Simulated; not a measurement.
**BrCl: single points about a listed cell**

How do energy, forces, pressure and gap of BrCl change under random distortions, further strains and shifts, swapped elements, distortions that keep the symmetry, other functionals? Each case is one self-consistent run.

Method: DFT PBEsol, scalar-relativistic, plane waves, PAW.

## (1) The structure to begin with

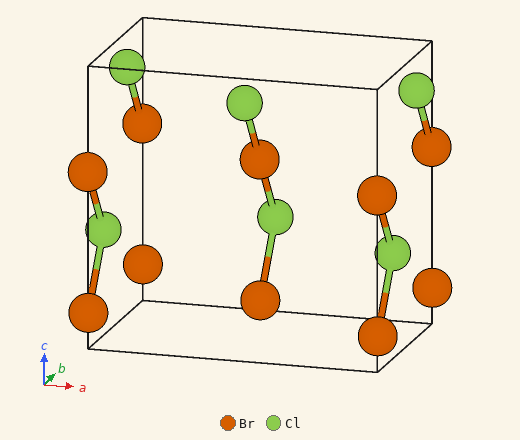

Start, viewed slightly off an axis; bromine orange, chlorine green. The cell drawn here is the conventional one.

Coordinates:

```xyz
4
Lattice="4.0255 -2.5151 0.0000 4.0255 2.5151 0.0000 0.0000 0.0000 7.8211" Properties=species:S:1:pos:R:3 pbc="T T T"
Br    4.0255   -2.4842    2.9210
Br    4.0255    2.4842    6.8316
Cl    4.0255    1.0940    4.9001
Cl    4.0255   -1.0940    0.9896
```

The structure comes from the Materials Project (structure only).

## (2) A change within a subgroup

Against the listed cell: strain xx, yy, zz, yz, xz, xy = -6.8, +4.8, -1.6, -2.2, +4.9, +3.8 %; atoms moved by 0.06 Å root mean square, at most 0.10 Å.

Input file input.yaml:

```yaml
crystal:
  lattice:
    - [3.6547727497, -2.4822434068, 0.2551940366]
    - [3.8461695006, 2.7885866964, 0.1427704523]
    - [0.3865981099, -0.174802099, 7.6962978769]
  atoms:
    - { symbol: Br, position: [0.9978254201, -0.0025403202, 0.3692016778] }
    - { symbol: Br, position: [0.0017685818, 0.9928184744, 0.8686595561] }
    - { symbol: Cl, position: [0.283093372, 0.7272182983, 0.6375671712] }
    - { symbol: Cl, position: [0.717314614, 0.2825015595, 0.124571595] }
basis:
  ecutwfc: 420
kpoints:
  mp_grid: { grid: [6, 6, 4] }
hamiltonian:
  xc: pbesol
scf:
  occupations: { method: gaussian, width: 0.02 }
output:
  forces: true
  stress: true
  eigenvalues: true
  populations: true
```

Output (excerpt; [...] marks lines left out):

```text
Warning: RAYON_NUM_THREADS=1 ignored (pool sized by the plan → 1); use --threads N
[...]
Pseudopotentials: kind: paw
Pseudopotential: Br, paw, valence charge 7, recommended cutoff 420 eV (normal), Br.paw
Pseudopotential: Cl, paw, valence charge 7, recommended cutoff 420 eV (normal), Cl.paw
Functional definition: PBEsol
[...]
Crystal: 4 atoms, lattice volume = 151.423 Å³
Basis set: ecut = 420 eV, 2949 PW (Γ), exchange–correlation on 60×64×108 points (8 copies of the dense FFT grid, shifted against one another)
Bands: 18, of which v1, the nominal top of the filled ones, is band 14 counted from 1 (13 counted from 0)
Symmetry: 1 space group operations
Space group: P1 (ITA 1), of the structure as read, at distance tolerance 5.3e-5 Å
k-points: 76 of 144 (time reversal used)
[...]
SCF iter   1: F=—  HF=-7594.608818 eV  |F-HF|=—  |Δ(HF+E_count)|=         —  Δρ=3.28e-3  dr2=2.36e-2  ethr=1.77e-3  ⟨swp⟩=6.9  Hψ=8157  notcnv=0
[...]
SCF iter   7: F=-7594.605160 eV  HF=-7594.605159 eV  |F-HF|=1.18e-7  |Δ(HF+E_count)|=   9.01e-7  Δρ=6.29e-6  dr2=6.91e-8  ethr=3.57e-10  ⟨swp⟩=5.6  Hψ=7067  notcnv=0
[...]
SCF converged after 7 iterations
Free energy (F): -7594.605160 eV
[...]
E sigma→0 (E₀):  -7594.605160 eV
Fermi energy:    0.472426 eV
[...]
--- Forces (eV/Å), atoms counted from 1 ---
  atom   1  Br     0.06186360     0.25480283    -0.11402743
  atom   2  Br     0.08722605     0.34709629     0.49429257
  atom   3  Cl    -0.11772861    -0.10476813    -1.19965137
  atom   4  Cl    -0.03135889    -0.49711880     0.81938350
[...]
--- Stress (GPa, compression-positive) ---
       -0.141718       0.107436      -0.060216
        0.107436      -0.871981       3.182055
       -0.060215       3.182052      -1.188102
  P = ⅓ Tr σ = -0.7339 GPa (-7.339 kbar)
--- Band table (eV; the first three rows and the last of 76) ---
  k-point 0: bands = ["-16.3839", "-15.1052", "-14.1988", "-12.5306", "-5.8815", "-4.5397", "-2.8645", "-2.6552", "-2.3128", "-2.1370", "-1.7133", "-1.1408", "-1.0839", "-0.4841", "1.3689", "2.7708", "5.2419", "6.7922"]
[...]
--- Löwdin populations: 4 sites ---
  site symbol       q [e]
     0     Br      6.9230
     1     Br      6.8510
     2     Cl      7.0221
     3     Cl      7.0600
  spilling = 0.005139 (of n_electrons = 28.000000)
```

Run time: 15 s. Hardware: 1 thread of an x86-64 CPU, shared host; peak memory 0.49 GiB.

Site by site:

```
atom  Löwdin electrons
 Br1              6.92
 Br2              6.85
 Cl3              7.02
 Cl4              7.06
```

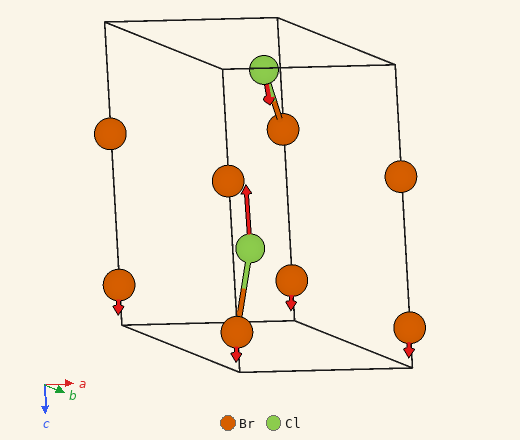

The distorted cell with the forces as red arrows; the longest stands for 1.21 eV/Å.

## (3) Functional and cell changed: r2SCAN

What differs from the listed cell: strain xx, yy, zz, yz, xz, xy = +6.0, +4.5, +2.3, +0.0, +0.0, +0.0 %; atoms moved by 0.06 Å root mean square, at most 0.06 Å.

Input file input.yaml:

```yaml
crystal:
  lattice:
    - [4.2688393958, -2.6274925843, 0.0]
    - [4.2688393958, 2.6274925843, 0.0]
    - [0.0, 0.0, 7.9976457461]
  atoms:
    - { symbol: Br, position: [0.9841049287, 0.0158950713, 0.3774959203] }
    - { symbol: Br, position: [0.0158950713, 0.9841049287, 0.8774959203] }
    - { symbol: Cl, position: [0.2719550871, 0.7280449129, 0.6225040797] }
    - { symbol: Cl, position: [0.7280449129, 0.2719550871, 0.1225040797] }
basis:
  ecutwfc: 500
kpoints:
  mp_grid: { grid: [6, 6, 4] }
hamiltonian:
  xc: r2scan
scf:
  occupations: { method: gaussian, width: 0.02 }
output:
  forces: true
  stress: true
  eigenvalues: true
```

Output (excerpt; [...] marks lines left out):

```text
Warning: RAYON_NUM_THREADS=1 ignored (pool sized by the plan → 1); use --threads N
[...]
[... 1 set-up line as earlier in the session ...]
Pseudopotential: Br, paw, valence charge 7, recommended cutoff 500 eV (meta_gga), Br.paw
Pseudopotential: Cl, paw, valence charge 7, recommended cutoff 500 eV (meta_gga), Cl.paw
Functional definition: r2SCAN
[...]
Crystal: 4 atoms, lattice volume = 179.409 Å³
Basis set: ecut = 500 eV, 4551 PW (Γ), exchange–correlation on 160×160×240 points (64 copies of the dense FFT grid, shifted against one another)
Bands: 18, of which v1, the nominal top of the filled ones, is band 14 counted from 1 (13 counted from 0)
Symmetry: 4 space group operations
Space group: Cmc21 (ITA 36), of the structure as read, at distance tolerance 5.6e-5 Å
k-points: 39 of 144 (time reversal used)
[...]
SCF iter   6: F=-7752.893276 eV  HF=-7752.893276 eV  |F-HF|=2.58e-8  |Δ(HF+E_count)|=   1.20e-6  Δρ=2.55e-6  dr2=1.40e-8  dr2_τ=9.16e-10  ethr=3.57e-10  ⟨swp⟩=7.2  Hψ=3829  notcnv=0
[...]
SCF converged after 6 iterations
Free energy (F): -7752.893276 eV
[...]
E sigma→0 (E₀):  -7752.893276 eV
Fermi energy:    -0.816866 eV
[...]
--- Forces (eV/Å), atoms counted from 1 ---
  atom   1  Br     0.00000000    -0.10588915    -0.13805216
  atom   2  Br    -0.00000000     0.10588915    -0.13805216
  atom   3  Cl    -0.00000000     0.45820346     0.13806557
  atom   4  Cl     0.00000000    -0.45820346     0.13806557
[...]
--- Stress (GPa, compression-positive) ---
       -0.324022       0.000000       0.000000
        0.000000      -1.502552       0.000000
        0.000000       0.000000      -2.950447
  P = ⅓ Tr σ = -1.5923 GPa (-15.923 kbar)
--- Band table (eV; the first three rows and the last of 39) ---
  k-point 0: bands = ["-17.9727", "-16.9136", "-16.1806", "-14.4808", "-7.2115", "-5.8330", "-4.3244", "-3.8408", "-3.7333", "-3.5954", "-3.1651", "-2.7631", "-2.6458", "-1.8579", "0.1406", "1.1477", "4.3663", "5.9086"]
[...]
```

It took 14 s on 1 thread of an x86-64 CPU, shared host; peak memory 0.82 GiB.

## (4) Functional and cell changed: r2SCAN

Against the listed cell: strain xx, yy, zz, yz, xz, xy = +7.2, -1.6, +7.6, +0.0, +0.0, +0.0 %; atoms moved by 0.15 Å root mean square, at most 0.20 Å.

Input file input.yaml:

```yaml
crystal:
  lattice:
    - [4.3151330598, -2.4744757863, 0.0]
    - [4.3151330598, 2.4744757863, 0.0]
    - [0.0, 0.0, 8.4137294897]
  atoms:
    - { symbol: Br, position: [1.0091218238, -0.0091218238, 0.3773333302] }
    - { symbol: Br, position: [-0.0091218238, 1.0091218238, 0.8773333302] }
    - { symbol: Cl, position: [0.3208926968, 0.6791073032, 0.6226666698] }
    - { symbol: Cl, position: [0.6791073032, 0.3208926968, 0.1226666698] }
basis:
  ecutwfc: 500
kpoints:
  mp_grid: { grid: [6, 6, 4] }
hamiltonian:
  xc: r2scan
scf:
  occupations: { method: gaussian, width: 0.02 }
output:
  forces: true
  stress: true
  eigenvalues: true
```

Output (excerpt; [...] marks lines left out):

```text
Warning: RAYON_NUM_THREADS=1 ignored (pool sized by the plan → 1); use --threads N
[...]
[... 4 set-up lines as earlier in the session ...]
[...]
Crystal: 4 atoms, lattice volume = 179.678 Å³
Basis set: ecut = 500 eV, 4525 PW (Γ), exchange–correlation on 160×160×256 points (64 copies of the dense FFT grid, shifted against one another)
Bands: 18, of which v1, the nominal top of the filled ones, is band 14 counted from 1 (13 counted from 0)
[... 2 set-up lines as earlier in the session ...]
k-points: 39 of 144 (time reversal used)
[...]
SCF iter   6: F=-7752.300426 eV  HF=-7752.300426 eV  |F-HF|=1.67e-8  |Δ(HF+E_count)|=   7.36e-7  Δρ=3.74e-6  dr2=3.22e-8  dr2_τ=3.16e-9  ethr=3.57e-10  ⟨swp⟩=7.2  Hψ=3885  notcnv=0
[...]
SCF converged after 6 iterations
Free energy (F): -7752.300426 eV
[...]
E sigma→0 (E₀):  -7752.300426 eV
Fermi energy:    -1.468216 eV
[...]
--- Forces (eV/Å), atoms counted from 1 ---
  atom   1  Br     0.00000000    -0.18427056     0.25746322
  atom   2  Br     0.00000000     0.18427056     0.25746322
  atom   3  Cl    -0.00000000     1.42279180    -0.25743160
  atom   4  Cl    -0.00000000    -1.42279180    -0.25743160
[...]
--- Stress (GPa, compression-positive) ---
       -0.343860       0.000000      -0.000000
        0.000000      -4.423849       0.000000
       -0.000000       0.000000      -7.662680
  P = ⅓ Tr σ = -4.1435 GPa (-41.435 kbar)
--- Band table (eV; the first three rows and the last of 39) ---
  k-point 0: bands = ["-17.4246", "-16.6749", "-16.0125", "-14.9567", "-6.3439", "-5.4633", "-3.9870", "-3.8861", "-3.8209", "-3.4738", "-3.1254", "-2.7314", "-2.7007", "-2.1537", "-0.8042", "-0.1250", "4.4899", "6.0439"]
[...]
```

Run time: 14 s. Hardware: 1 thread of an x86-64 CPU, shared host; peak memory 0.86 GiB.

## (5) Substitution of an element, cell strained: Br → F, first probe

What differs from the listed cell: F takes all sites of Br, and lengths are scaled by 0.830 as a first guess of the size; strain xx, yy, zz, yz, xz, xy = -9.8, -3.5, +1.8, +0.0, +0.0, +0.0 %; atoms moved by 0.03 Å root mean square, at most 0.04 Å.

Input file input.yaml:

```yaml
crystal:
  lattice:
    - [3.011640785, -2.0142059239, 0.0]
    - [3.011640785, 2.0142059239, 0.0]
    - [0.0, 0.0, 6.6070065321]
  atoms:
    - { symbol: F, position: [0.9955603389, 0.0044396611, 0.3742910768] }
    - { symbol: F, position: [0.0044396611, 0.9955603389, 0.8742910768] }
    - { symbol: Cl, position: [0.2905698841, 0.7094301159, 0.6257089232] }
    - { symbol: Cl, position: [0.7094301159, 0.2905698841, 0.1257089232] }
basis:
  ecutwfc: 420
kpoints:
  mp_grid: { grid: [6, 6, 4] }
hamiltonian:
  xc: pbesol
scf:
  occupations: { method: gaussian, width: 0.1 }
output:
  forces: true
  stress: true
  eigenvalues: true
```

Output (excerpt; [...] marks lines left out):

```text
[...]
SCF converged after 7 iterations
Free energy (F): -3716.935146 eV
[...]
E sigma→0 (E₀):  -3716.935146 eV
Fermi energy:    0.624078 eV
[...]
--- Forces (eV/Å), atoms counted from 1 ---
  atom   1  F      0.00000000     0.10675128    -0.15640788
  atom   2  F      0.00000000    -0.10675128    -0.15640788
  atom   3  Cl     0.00000000     0.47560428     0.15639613
  atom   4  Cl     0.00000000    -0.47560428     0.15639613
[...]
--- Stress (GPa, compression-positive) ---
        0.621846       0.000000      -0.000000
        0.000000      -1.781741      -0.000000
       -0.000000      -0.000000      -4.261036
  P = ⅓ Tr σ = -1.8070 GPa (-18.070 kbar)
--- Band table (eV; the first three rows and the last of 39) ---
  k-point 0: bands = ["-22.1492", "-21.8750", "-14.2805", "-13.1931", "-6.2744", "-4.4502", "-2.9721", "-2.8977", "-2.6186", "-2.5025", "-1.4552", "-0.8255", "-0.3715", "0.1131", "1.5708", "2.2751", "7.6790", "10.0740"]
[...]
```

Run time: 3 s. Hardware: 1 thread of an x86-64 CPU, shared host; peak memory 0.41 GiB.

(Continued in part 2 of 2.)
